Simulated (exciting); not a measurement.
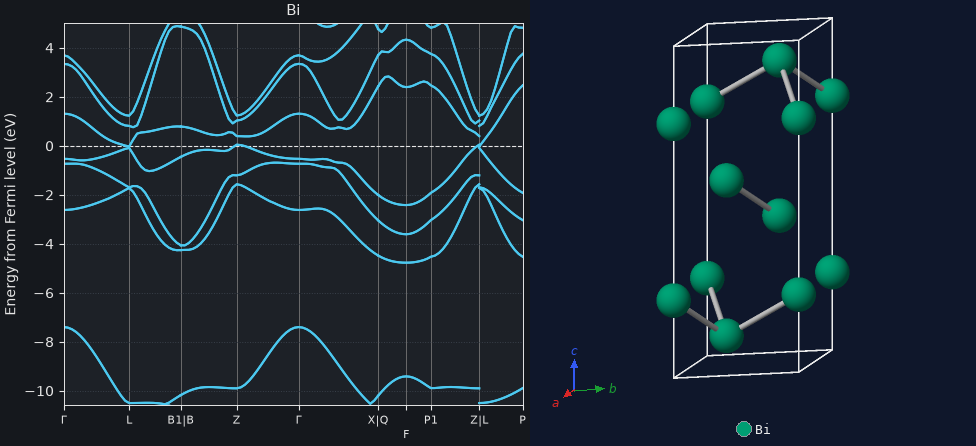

Band structure, beside the structure. Energies are counted from the Fermi level.

System: Bi, space group R-3m (No. 166), 2 atoms in the primitive cell.

```cif
data_structure
_symmetry_space_group_name_H-M 'R-3m:H'
_symmetry_Int_Tables_number 166
_cell_length_a 4.5350
_cell_length_b 4.5350
_cell_length_c 11.8140
_cell_angle_alpha 90.000
_cell_angle_beta 90.000
_cell_angle_gamma 120.000
_cell_volume 210.42
loop_
_atom_site_label
_atom_site_type_symbol
_atom_site_symmetry_multiplicity
_atom_site_Wyckoff_symbol
_atom_site_fract_x
_atom_site_fract_y
_atom_site_fract_z
_atom_site_occupancy
Bi1 Bi 6 c 0.00000 0.00000 0.76600 1
```

Method: RPBE with TS dispersion, all-electron LAPW+lo, shipped species files, valence relativity iora*, spin-orbit coupling, no magnetisation, 4×4×4 k mesh, Fermi-Dirac smearing of 0.1 eV (exciting).

Metal, semiconductor or insulator?

Answer. A metal: bands cross the Fermi level along this path.

The k mesh is coarse (spacing up to 0.42 Å⁻¹), so the values aren't converged. In reduced coordinates of the cell that was run, L is (0.5, 0, 0), B1 is (0.5, 0.24, −0.24), B is (0.76, 0.5, 0.24), Z is (0.5, 0.5, 0.5), X is (0.37, 0, −0.37), Q is (0.63, 0.37, 0), F is (0.5, 0.5, 0), P1 is (0.63, 0.63, 0.24) and P is (0.76, 0.37, 0.37).

Timing: the exciting run behind this (2 atoms in its input) needed 4.4 min of wall time on one thread of Arm Neoverse V1. The host was shared with other jobs, which can slow a run.
